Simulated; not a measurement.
# Zn3In2O6: energy landscapes, part 2 of 3

Aim: for Zn3In2O6, relax the cell, break the symmetry and see whether a relaxation comes back and disturb the structure and relax it again.

DFT PBE, scalar-relativistic, plane waves, PAW. Earlier steps stand in the parts before.

**3. Full relaxation**

input.yaml

```yaml
crystal:
  lattice:
    - [1.7283421392, 0.9978587993, 14.1626783675]
    - [-1.7283421392, 0.9978587993, 14.1626783675]
    - [0.0, -1.9957175986, 14.1626783675]
  atoms:
    - { symbol: Zn, position: [0.73736, 0.73736, 0.73736] }
    - { symbol: Zn, position: [0.261564, 0.261564, 0.261564] }
    - { symbol: Zn, position: [0.868774, 0.868774, 0.868774] }
    - { symbol: In, position: [0.999303, 0.999303, 0.999303] }
    - { symbol: In, position: [0.136838, 0.136838, 0.136838] }
    - { symbol: O, position: [0.084947, 0.084947, 0.084947] }
    - { symbol: O, position: [0.916029, 0.916029, 0.916029] }
    - { symbol: O, position: [0.805858, 0.805858, 0.805858] }
    - { symbol: O, position: [0.18958, 0.18958, 0.18958] }
    - { symbol: O, position: [0.691023, 0.691023, 0.691023] }
    - { symbol: O, position: [0.308678, 0.308678, 0.308678] }
basis:
  ecutwfc: 420
kpoints:
  mp_grid: { grid: [12, 12, 12] }
hamiltonian:
  xc: pbe
scf:
  occupations: { method: gaussian, width: 0.02 }
output:
  forces: true
  stress: true
  eigenvalues: true
relax:
  adjacent_minimum: "off"
  f_tol: 0.005
  max_steps: 80
  cell: { stress_tol: 0.05 }
```

Launch:

```sh
> dft run input.yaml --threads 2 --pin off --max-ram 5120MiB --backend cpu --events-out ev --progress --plain --runs-dir out
```

Output:

```text
Warning: RAYON_NUM_THREADS=2 ignored (pool sized by the plan → 2); use --threads N
basis.fft_grid_basis auto: the FFT boxes are laid along the combinations [[1, 0, -1], [0, 1, -1], [0, 0, 1]] of the cell's own vectors, 3.457, 3.457 and 14.303 Å long. The dense box has 24×24×96 points. Along the cell's own vectors, as sized, it would have 96×96×96, 16.00 times as many. Of the 6 symmetry operations that the crystal satisfies within crystal.symmetry.tolerance (time reversal apart; of a slab, those that keep its plane) the dense box along the cell's own vectors carries 6, and the one as laid loses 4 of those. basis.fft_grid_basis: typed keeps the cell's own vectors: state it where this run's energies or levels are differenced outside the engine with another run's, or held beside a run that keeps those vectors.
Engine: dft, x86_64-unknown-linux-gnu
Pseudopotentials: kind: paw
Pseudopotential: Zn, paw, valence charge 12, recommended cutoff 420 eV (normal), Zn.paw
Pseudopotential: In, paw, valence charge 13, recommended cutoff 420 eV (normal), In.paw
Pseudopotential: O, paw, valence charge 6, recommended cutoff 420 eV (normal), O.paw
Functional definition: PBE
  parameter kappa = 0.804
  parameter beta = 0.06672455060314922
  exchange = pbe_x(kappa = kappa, mu = beta*pi^2/3)
  correlation = pbe_c(beta = beta)
Crystal: 11 atoms, lattice volume = 146.553 Å³
Basis set: ecut = 420 eV, 2849 PW (Γ), FFT grids on a1−a3, a2−a3, a3, exchange–correlation on 48×48×192 points (8 copies of the dense FFT grid, shifted against one another)
Bands: 60, of which v1, the nominal top of the filled ones, is band 49 counted from 1 (48 counted from 0)
Symmetry: 6 space group operations
Space group: R3m (ITA 160), of the structure as read, at distance tolerance 5.3e-5 Å
k-points: 189 of 1728 (time reversal used)
Non-local potential: Zn, projectors of the file, l = 0: 2, l = 1: 2, l = 2: 3, l = 3: 1
Non-local potential: In, projectors of the file, l = 0: 2, l = 1: 2, l = 2: 2, l = 3: 2
Non-local potential: O, projectors of the file, l = 0: 2, l = 1: 2, l = 2: 1
PAW form: soft (Blöchl's): semilocal exchange-correlation on the pseudo side does not see the compensation charge
PAW one-centre angular grid: Zn, 590 points (default); XC on 64 Gauss nodes
PAW one-centre angular grid: In, 590 points (default); XC on 64 Gauss nodes
PAW one-centre angular grid: O, 110 points (default); XC on 64 Gauss nodes
Initial density: superposition of atomic densities (neutral atoms: chi_scale 0, normalization atom), corrected by the library's trained network
Initial wavefunctions: pseudopotential atomic-orbital guess
Functional: x = pbe(κ = 0.804, μ = 0.2195149727645171), c = pbe(β = 0.06672455060314922)
SCF iter   1: F=—  HF=-24558.124684 eV  |F-HF|=—  |Δ(HF+E_count)|=         —  Δρ=2.29e-3  dr2=2.48e-2  ethr=1.77e-3  ⟨swp⟩=6.4  Hψ=41966  notcnv=0  defer=27
preconditioner: auto → Resta (q_TF=auto, 2.551 Å⁻¹)  ε∞=5.9  [insulator: Δε(μ)=0.599 eV  Ē_g=13.759 eV  σ=0.020 eV  W_gap=1.00  n_scr=46 (ndim 8)  ℏωp=30.4 eV  f_vac=0.057  D(μ)=0.00/eV (n_scr^D=0)  ε∞_Penn≈5.9]
SCF iter   2: F=—  HF=-24558.123679 eV  |F-HF|=—  |Δ(HF+E_count)|=   1.00e-3  Δρ=1.16e-3  dr2=6.84e-3  ethr=2.53e-5  ⟨swp⟩=2.3  Hψ=20153  notcnv=0  defer=1108
SCF iter   3: F=—  HF=-24558.122779 eV  |F-HF|=—  |Δ(HF+E_count)|=   9.00e-4  Δρ=8.10e-4  dr2=1.95e-3  ethr=6.98e-6  ⟨swp⟩=2.1  Hψ=16799  notcnv=0  defer=1108
SCF iter   4: F=—  HF=-24558.122417 eV  |F-HF|=—  |Δ(HF+E_count)|=   3.62e-4  Δρ=2.32e-4  dr2=7.96e-5  ethr=1.99e-6  ⟨swp⟩=2.4  Hψ=17212  notcnv=0  defer=1108
SCF iter   5: F=—  HF=-24558.122454 eV  |F-HF|=—  |Δ(HF+E_count)|=   3.71e-5  Δρ=1.29e-4  dr2=2.14e-5  ethr=8.12e-8  ⟨swp⟩=2.0  Hψ=16914  notcnv=0  defer=1108
SCF iter   6: F=—  HF=-24558.122453 eV  |F-HF|=—  |Δ(HF+E_count)|=   7.25e-7  Δρ=4.75e-5  dr2=3.58e-6  ethr=2.19e-8  ⟨swp⟩=2.0  Hψ=18111  notcnv=0  defer=1108
SCF iter   7: F=—  HF=-24558.122454 eV  |F-HF|=—  |Δ(HF+E_count)|=   2.61e-7  Δρ=1.96e-5  dr2=5.88e-7  ethr=3.65e-9  ⟨swp⟩=2.0  Hψ=17158  notcnv=0  defer=1108
SCF iter   8: F=—  HF=-24558.122454 eV  |F-HF|=—  |Δ(HF+E_count)|=   4.71e-7  Δρ=1.18e-5  dr2=1.86e-7  ethr=1.02e-10  ⟨swp⟩=11.1  Hψ=54551  notcnv=0
SCF iter   9: F=-24558.122454 eV  HF=-24558.122454 eV  |F-HF|=1.28e-8  |Δ(HF+E_count)|=   3.32e-8  Δρ=4.15e-6  dr2=1.99e-8  ethr=1.02e-10  ⟨swp⟩=4.1  Hψ=37189  notcnv=0
SCF 1 converged in 9 iterations: F = -24558.122454 eV  dr2 = 1.99e-8
relax step   1: F+E_penalty+E_count = -24558.12245425 eV  Δ(F+E_penalty+E_count) = +0.000e0 eV  max|allowed force component| = 7.597e-2 eV/Å  Δτ_max = 0.0000 Å  P = -0.784 GPa  Ω = 146.553 Å³  (9 SCF iters, dr2 threshold 1.00e-7 eV, accepted)
Crystal: 11 atoms, lattice volume = 145.902 Å³
Basis set: ecut = 420 eV, 2831 PW (Γ), FFT grids on a1−a3, a2−a3, a3, exchange–correlation on 48×48×192 points (8 copies of the dense FFT grid, shifted against one another)
Initial density: handed on by an earlier stage of this run
Initial wavefunctions: those handed on with the density
iter 1 solved again at ethr=1.34e-6 eV; its pass at ethr=3.10e-3 eV (dr2=1.32e-3 eV) is discarded
SCF iter   1: F=—  HF=-24558.128494 eV  |F-HF|=—  |Δ(HF+E_count)|=         —  Δρ=1.30e-3  dr2=1.22e-3  ethr=1.34e-6  ⟨swp⟩=2.7  Hψ=46169  notcnv=0
preconditioner: auto → Resta (q_TF=auto, 2.553 Å⁻¹)  ε∞=5.9  [insulator: Δε(μ)=0.566 eV  Ē_g=13.798 eV  σ=0.020 eV  W_gap=1.00  n_scr=46 (ndim 8)  ℏωp=30.4 eV  f_vac=0.055  D(μ)=0.00/eV (n_scr^D=0)  ε∞_Penn≈5.9]
SCF iter   2: F=—  HF=-24558.128175 eV  |F-HF|=—  |Δ(HF+E_count)|=   3.19e-4  Δρ=5.70e-4  dr2=2.19e-4  ethr=1.24e-6  ⟨swp⟩=2.0  Hψ=18108  notcnv=0
SCF iter   3: F=—  HF=-24558.128184 eV  |F-HF|=—  |Δ(HF+E_count)|=   9.10e-6  Δρ=1.91e-4  dr2=4.36e-5  ethr=2.23e-7  ⟨swp⟩=2.0  Hψ=16439  notcnv=0
SCF iter   4: F=—  HF=-24558.128184 eV  |F-HF|=—  |Δ(HF+E_count)|=   4.38e-7  Δρ=7.27e-5  dr2=8.46e-6  ethr=4.45e-8  ⟨swp⟩=2.0  Hψ=18202  notcnv=0
SCF iter   5: F=—  HF=-24558.128185 eV  |F-HF|=—  |Δ(HF+E_count)|=   1.66e-6  Δρ=4.35e-5  dr2=2.52e-6  ethr=8.64e-9  ⟨swp⟩=2.0  Hψ=18208  notcnv=0
SCF iter   6: F=-24558.128185 eV  HF=-24558.128185 eV  |F-HF|=2.03e-7  |Δ(HF+E_count)|=   1.20e-7  Δρ=1.23e-5  dr2=2.31e-7  ethr=1.12e-9  ⟨swp⟩=6.0  Hψ=46321  notcnv=0
SCF 2 converged in 6 iterations: F = -24558.128185 eV  dr2 = 2.31e-7
relax step   2: F+E_penalty+E_count = -24558.12818546 eV  Δ(F+E_penalty+E_count) = -5.731e-3 eV  max|allowed force component| = 4.593e-2 eV/Å  Δτ_max = 0.0155 Å  P = -0.181 GPa  Ω = 145.902 Å³  energy of the carried Pulay correction = +2.563e-3 eV  (6 SCF iters, dr2 threshold 1.10e-6 eV, accepted)
Crystal: 11 atoms, lattice volume = 145.681 Å³
Basis set: ecut = 420 eV, 2807 PW (Γ), FFT grids on a1−a3, a2−a3, a3, exchange–correlation on 48×48×192 points (8 copies of the dense FFT grid, shifted against one another)
iter 1 solved again at ethr=3.62e-7 eV; its pass at ethr=3.10e-3 eV (dr2=3.55e-4 eV) is discarded
SCF iter   1: F=—  HF=-24558.129882 eV  |F-HF|=—  |Δ(HF+E_count)|=         —  Δρ=8.35e-4  dr2=3.51e-4  ethr=3.62e-7  ⟨swp⟩=2.5  Hψ=45316  notcnv=0
preconditioner: auto → Resta (q_TF=auto, 2.554 Å⁻¹)  ε∞=5.9  [insulator: Δε(μ)=0.586 eV  Ē_g=13.806 eV  σ=0.020 eV  W_gap=1.00  n_scr=46 (ndim 8)  ℏωp=30.5 eV  f_vac=0.055  D(μ)=0.00/eV (n_scr^D=0)  ε∞_Penn≈5.9]
SCF iter   2: F=—  HF=-24558.129820 eV  |F-HF|=—  |Δ(HF+E_count)|=   6.17e-5  Δρ=3.99e-4  dr2=7.53e-5  ethr=3.58e-7  ⟨swp⟩=2.2  Hψ=18560  notcnv=0
SCF iter   3: F=—  HF=-24558.129877 eV  |F-HF|=—  |Δ(HF+E_count)|=   5.75e-5  Δρ=1.33e-4  dr2=1.82e-5  ethr=7.68e-8  ⟨swp⟩=2.0  Hψ=19969  notcnv=0
SCF iter   4: F=—  HF=-24558.129877 eV  |F-HF|=—  |Δ(HF+E_count)|=   8.86e-7  Δρ=3.80e-5  dr2=2.29e-6  ethr=1.86e-8  ⟨swp⟩=2.0  Hψ=20564  notcnv=0
SCF iter   5: F=—  HF=-24558.129877 eV  |F-HF|=—  |Δ(HF+E_count)|=   4.84e-7  Δρ=2.43e-5  dr2=7.49e-7  ethr=2.33e-9  ⟨swp⟩=2.0  Hψ=18779  notcnv=0
SCF iter   6: F=-24558.129877 eV  HF=-24558.129877 eV  |F-HF|=4.68e-8  |Δ(HF+E_count)|=   1.18e-9  Δρ=6.38e-6  dr2=6.07e-8  ethr=1.40e-10  ⟨swp⟩=3.2  Hψ=42969  notcnv=0
SCF 3 converged in 6 iterations: F = -24558.129877 eV  dr2 = 6.07e-8
relax step   3: F+E_penalty+E_count = -24558.12987714 eV  Δ(F+E_penalty+E_count) = -1.692e-3 eV  max|allowed force component| = 3.249e-2 eV/Å  Δτ_max = 0.0151 Å  P = +0.029 GPa  Ω = 145.681 Å³  energy of the carried Pulay correction = +3.431e-3 eV  (6 SCF iters, dr2 threshold 1.37e-7 eV, accepted)
[... 11 lines left out ...]
relax step   4: F+E_penalty+E_count = -24558.13021499 eV  Δ(F+E_penalty+E_count) = -3.379e-4 eV  max|allowed force component| = 3.248e-2 eV/Å  Δτ_max = 0.0156 Å  P = +0.025 GPa  Ω = 145.725 Å³  energy of the carried Pulay correction = +3.257e-3 eV  (7 SCF iters, dr2 threshold 6.60e-8 eV, accepted)
[... 10 lines left out ...]
relax step   5: F+E_penalty+E_count = -24558.13019075 eV  Δ(F+E_penalty+E_count) = +2.424e-5 eV  max|allowed force component| = 1.537e-2 eV/Å  Δτ_max = 0.0044 Å  P = -0.002 GPa  Ω = 145.744 Å³  energy of the carried Pulay correction = +3.184e-3 eV  (6 SCF iters, dr2 threshold 6.59e-8 eV, accepted)
[... 10 lines left out ...]
relax step   6: F+E_penalty+E_count = -24558.13016688 eV  Δ(F+E_penalty+E_count) = +2.387e-5 eV  max|allowed force component| = 4.159e-3 eV/Å  Δτ_max = 0.0015 Å  P = -0.000 GPa  Ω = 145.756 Å³  energy of the carried Pulay correction = +3.138e-3 eV  (6 SCF iters, dr2 threshold 1.48e-8 eV, accepted)
Initial wavefunctions: pseudopotential atomic-orbital guess (no wavefunctions were taken with the density)
iter 1 solved again at ethr=6.73e-8 eV; its pass at ethr=3.10e-3 eV (dr2=6.59e-5 eV) is discarded
SCF iter   1: F=—  HF=-24558.127011 eV  |F-HF|=—  |Δ(HF+E_count)|=         —  Δρ=4.51e-5  dr2=4.70e-7  ethr=6.73e-8  ⟨swp⟩=3.3  Hψ=75879  notcnv=0
preconditioner: auto → Resta (q_TF=auto, 2.554 Å⁻¹)  ε∞=5.9  [insulator: Δε(μ)=0.609 eV  Ē_g=13.803 eV  σ=0.020 eV  W_gap=1.00  n_scr=46 (ndim 8)  ℏωp=30.4 eV  f_vac=0.056  D(μ)=0.00/eV (n_scr^D=0)  ε∞_Penn≈5.9]
SCF iter   2: F=—  HF=-24558.127094 eV  |F-HF|=—  |Δ(HF+E_count)|=   8.36e-5  Δρ=2.46e-5  dr2=2.49e-7  ethr=4.80e-10  ⟨swp⟩=2.0  Hψ=20603  notcnv=0
SCF iter   3: F=—  HF=-24558.127095 eV  |F-HF|=—  |Δ(HF+E_count)|=   1.67e-7  Δρ=1.02e-5  dr2=2.99e-8  ethr=2.54e-10  ⟨swp⟩=2.4  Hψ=17939  notcnv=0
SCF iter   4: F=—  HF=-24558.127095 eV  |F-HF|=—  |Δ(HF+E_count)|=   3.81e-8  Δρ=2.38e-6  dr2=6.25e-9  ethr=3.05e-11  ⟨swp⟩=2.0  Hψ=20462  notcnv=0
SCF iter   5: F=—  HF=-24558.127095 eV  |F-HF|=—  |Δ(HF+E_count)|=   1.95e-9  Δρ=5.77e-7  dr2=3.01e-10  ethr=6.38e-12  ⟨swp⟩=2.0  Hψ=18517  notcnv=0
SCF iter   6: F=-24558.127095 eV  HF=-24558.127095 eV  |F-HF|=2.91e-11  |Δ(HF+E_count)|=  3.20e-10  Δρ=2.91e-7  dr2=1.01e-10  ethr=1.00e-12  ⟨swp⟩=4.2  Hψ=37481  notcnv=0
SCF 7 converged in 6 iterations: F = -24558.127095 eV  dr2 = 1.01e-10
relax step   7: F+E_penalty+E_count = -24558.12709454 eV  Δ(F+E_penalty+E_count) = +3.072e-3 eV  max|allowed force component| = 3.947e-3 eV/Å  Δτ_max = 0.0000 Å  P = -0.031 GPa  Ω = 145.756 Å³  stress off target by 4.19e-2 GPa  SCF on the basis re-selected at this cell (its energy is not comparable with the rows above)  (6 SCF iters)
basis re-selected at this cell: Δ(F+E_penalty+E_count) = +3.072e-3 eV, ΔP = -0.030 GPa vs the last step (what re-selecting the basis moved, of the pressure what is left beyond the Pulay correction that the steps carried, after the strain that the cell walked since its last selection, with what the two solves' SCF thresholds leave and, on support functions, any second-order correction that the steps lacked; it is no measure of the basis error at this ecutwfc). This SCF's stress stands 4.19e-2 GPa from its target on what of the cell is left free (relax.cell.stress_tol is 5.00e-2 GPa) and its largest allowed force component is 3.95e-3 eV/Å (relax.f_tol is 5.00e-3 eV/Å): within both
SCF converged after 6 iterations
Free energy (F): -24558.127095 eV
Harris-Foulkes:  -24558.127095 eV  (|F-HF|=2.91e-11)
Internal energy: -24558.127095 eV  (E = F + TS)
E sigma→0 (E₀):  -24558.127095 eV
Fermi energy:    7.442206 eV
--- Per-component energies (eV) ---
  E_band       = 26.280095
  E_kinetic    = 1927.579329
  E_local      = -9372.775605  (includes V_loc(G=0)·N_el)
  E_nonlocal   = 2890.299897
  E_hartree    = 3771.793327
  E_xc         = -1276.135305
  E_vxc        = -908.982415  (∫ρ·V_xc dr)
  E_paw        = -14767.773642  (= ΣΔE_a)
  E_vpaw       = -2053.441088  (= ΣTr[D̂ρ^β])
  E_aug_tail   = 0.013408  (compensation charges beyond the density's cutoff)
  E_ewald      = -7731.128504
  E_smearing   = -0.000000  (= −TS)
  E_closure    = 0.000000  (closes the sum)
  Σ components = -24558.127095   (vs F -24558.127095, Δ=0.00e0)
--- Forces (eV/Å), atoms counted from 1 ---
  atom   1  Zn     0.00000000     0.00000000     0.00394712
  atom   2  Zn     0.00000000     0.00000000    -0.00052019
  atom   3  Zn     0.00000000     0.00000000     0.00092318
  atom   4  In     0.00000000     0.00000000    -0.00178244
  atom   5  In     0.00000000    -0.00000000    -0.00047490
  atom   6  O      0.00000000     0.00000000    -0.00384238
  atom   7  O     -0.00000000    -0.00000000    -0.00066207
  atom   8  O      0.00000000    -0.00000000     0.00125721
  atom   9  O      0.00000000     0.00000000     0.00056137
  atom  10  O      0.00000000     0.00000000     0.00165092
  atom  11  O      0.00000000    -0.00000000    -0.00105651
  max |Σ_I F_I| component: 1.32e-6 eV/Å
--- Stress (GPa, compression-positive) ---
       -0.041852       0.000000      -0.000000
        0.000000      -0.041852       0.000000
       -0.000000       0.000000      -0.008284
  P = ⅓ Tr σ = -0.0307 GPa (-0.307 kbar)
--- Band table (eV; the first three rows and the last of 189) ---
  k-point 0: bands = ["-11.9521", "-10.2517", "-9.8859", "-9.8035", "-9.4664", "-9.1285", "-6.5529", "-6.5529", "-5.6971", "-5.6971", "-5.4771", "-5.4771", "-5.4011", "-5.2235", "-5.2235", "-5.0156", "1.8097", "2.0582", "2.0854", "2.0854", "2.1104", "2.1104", "2.1883", "2.1883", "2.5214", "2.6508", "2.8395", "2.8395", "2.9747", "2.9747", "3.0719", "3.0719", "3.5761", "4.1637", "4.9260", "4.9260", "5.0725", "5.5179", "5.9190", "5.9190", "6.3251", "6.3251", "6.7104", "6.7104", "6.7979", "6.7979", "6.8574", "7.1367", "7.1367", "7.7461", "9.5926", "9.9596", "11.3660", "11.6957", "12.7043", "16.4523", "16.7930", "17.7062", "17.7062", "17.8053"]
  k-point 1: bands = ["-11.9270", "-10.2123", "-9.8666", "-9.7812", "-9.4533", "-9.1613", "-6.5293", "-6.5194", "-5.7134", "-5.6994", "-5.4610", "-5.4232", "-5.3910", "-5.2239", "-5.2224", "-5.0096", "1.8252", "2.0546", "2.0734", "2.0952", "2.1073", "2.1331", "2.1929", "2.2125", "2.5050", "2.6670", "2.8331", "2.8377", "2.9718", "2.9730", "3.0675", "3.0718", "3.5481", "4.1602", "4.6061", "4.8071", "5.0255", "5.4500", "5.8135", "5.8980", "6.2053", "6.3249", "6.5162", "6.5978", "6.6428", "6.7639", "6.7912", "6.9796", "7.0906", "8.2839", "9.7547", "10.1675", "11.5420", "11.8995", "12.9276", "16.3568", "16.6900", "17.2200", "17.4537", "17.8597"]
  k-point 2: bands = ["-11.8598", "-10.1032", "-9.8135", "-9.7196", "-9.4213", "-9.2406", "-6.4499", "-6.4258", "-5.7574", "-5.7058", "-5.4220", "-5.3747", "-5.3177", "-5.2193", "-5.1689", "-4.9979", "1.8539", "2.0076", "2.0567", "2.0775", "2.1673", "2.1953", "2.2182", "2.2816", "2.4253", "2.6746", "2.8344", "2.8349", "2.9596", "2.9724", "3.0712", "3.0739", "3.3280", "4.1110", "4.3143", "4.4924", "4.6902", "5.2585", "5.5402", "5.5655", "5.9367", "6.1200", "6.2506", "6.4312", "6.4627", "6.6091", "6.6911", "6.9109", "6.9735", "9.1518", "10.2144", "10.6837", "11.9754", "12.4019", "13.4853", "16.0127", "16.2037", "16.5862", "16.8145", "17.6300"]
  k-point 188: bands = ["-11.9520", "-10.2484", "-9.9305", "-9.7378", "-9.4982", "-9.1211", "-6.5529", "-6.5529", "-5.6971", "-5.6971", "-5.4771", "-5.4771", "-5.4013", "-5.2235", "-5.2235", "-5.0154", "1.8277", "2.0854", "2.0854", "2.1104", "2.1104", "2.1324", "2.1883", "2.1883", "2.2290", "2.8396", "2.8396", "2.9745", "2.9745", "3.0285", "3.0720", "3.0720", "3.3086", "4.3804", "4.7658", "4.9260", "4.9260", "5.9202", "5.9202", "5.9905", "6.3244", "6.3244", "6.3295", "6.7024", "6.7024", "6.8071", "6.8071", "7.1355", "7.1355", "8.4705", "8.6829", "10.6649", "11.0358", "11.7210", "12.7238", "16.4885", "16.6502", "17.7047", "17.7047", "18.1737"]
--- Relaxed structure (6 steps of the walk, 6 accepted, 1 SCFs on fresh bases) ---
  F+E_penalty+E_count = -24558.12709454 eV   max|allowed force component| = 3.947e-3 eV/Å   (the final SCF, on the basis selected at the relaxed cell)
  cell:  # Å, volume = 145.7556 Å³
    - [1.7257938744004098, 0.9963875579508836, 14.127224345309509]
    - [-1.7257938744004098, 0.9963875579508836, 14.127224345309509]
    - [3.2573338997939966e-34, -1.9927751159017673, 14.127224345309509]
  atoms:
    - { symbol: Zn, position: [0.7376736138951517, 0.7376736138951517, 0.7376736138951517] }
    - { symbol: Zn, position: [0.2618692310101123, 0.2618692310101123, 0.2618692310101123] }
    - { symbol: Zn, position: [0.8688906422265493, 0.8688906422265493, 0.8688906422265493] }
    - { symbol: In, position: [0.9997482244352558, 0.9997482244352558, 0.9997482244352558] }
    - { symbol: In, position: [0.13678628140360063, 0.13678628140360063, 0.13678628140360063] }
    - { symbol: O, position: [0.08480572660862623, 0.08480572660862623, 0.08480572660862623] }
    - { symbol: O, position: [0.9159967675447953, 0.9159967675447953, 0.9159967675447953] }
    - { symbol: O, position: [0.8046517288911174, 0.8046517288911174, 0.8046517288911174] }
    - { symbol: O, position: [0.18941725448265118, 0.18941725448265118, 0.18941725448265118] }
    - { symbol: O, position: [0.6913011776724896, 0.6913011776724896, 0.6913011776724896] }
    - { symbol: O, position: [0.3088133518296514, 0.3088133518296514, 0.3088133518296514] }
```

Wall time 2.8 min (2 threads of AMD EPYC 9R45 (Zen 5), shared host); peak memory 1.4 GiB.

Relaxation path:

| step | E - E(step 1) (eV/cell) | largest force component (eV/Å) | pressure (GPa) | volume (Å³) |
| --- | --- | --- | --- | --- |
| 1 | 0.0000 | 0.0760 | -0.78 | 146.55 |
| 2 | -0.0057 | 0.0459 | -0.18 | 145.90 |
| 3 | -0.0074 | 0.0325 | 0.03 | 145.68 |
| 4 | -0.0078 | 0.0325 | 0.02 | 145.73 |
| 5 | -0.0077 | 0.0154 | 0.00 | 145.74 |
| 6 | -0.0077 | 0.0042 | 0.00 | 145.76 |
| 7 | -0.0046 | 0.0039 | -0.03 | 145.76 |

Step 1 is the start. Step 7 repeats the geometry before it on a plane-wave basis chosen anew for that cell, so its energy need not be comparable with the rows above.

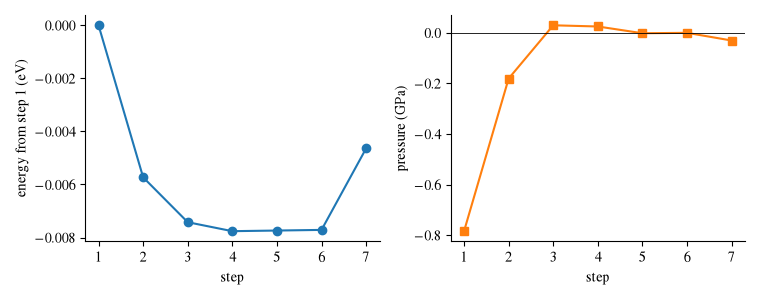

Energy and pressure along the relaxation.

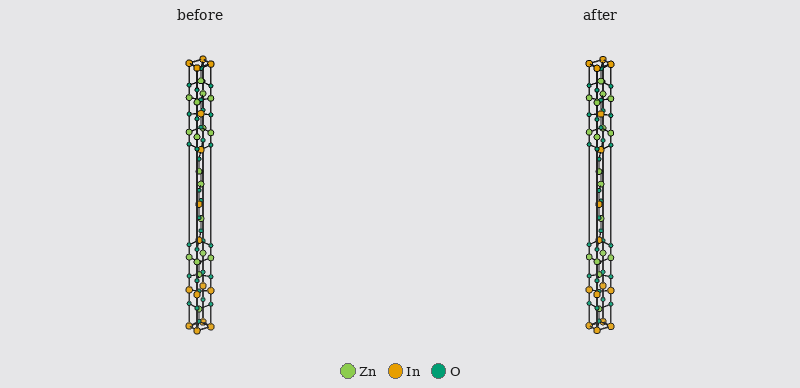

The structure before (left) and after (right) the relaxation, drawn at the same scale.

Lengths and angles in the start's conventional setting:

|  | before | after | change |
| --- | --- | --- | --- |
| a (Å) | 3.457 | 3.452 | -0.1 % |
| b (Å) | 3.457 | 3.452 | -0.1 % |
| c (Å) | 42.488 | 42.382 | -0.3 % |
| volume (Å³/atom) | 13.32 | 13.25 | -0.5 % |
| shortest distance (Å) | 1.969 | 1.965 | -0.2 % |
| space group (0.01 Å) | R3m | R3m | same |

Forces and stress were held to the start's 6 operations: a distortion of lower symmetry was not tested.

(Part 2 of 3 ends here.)
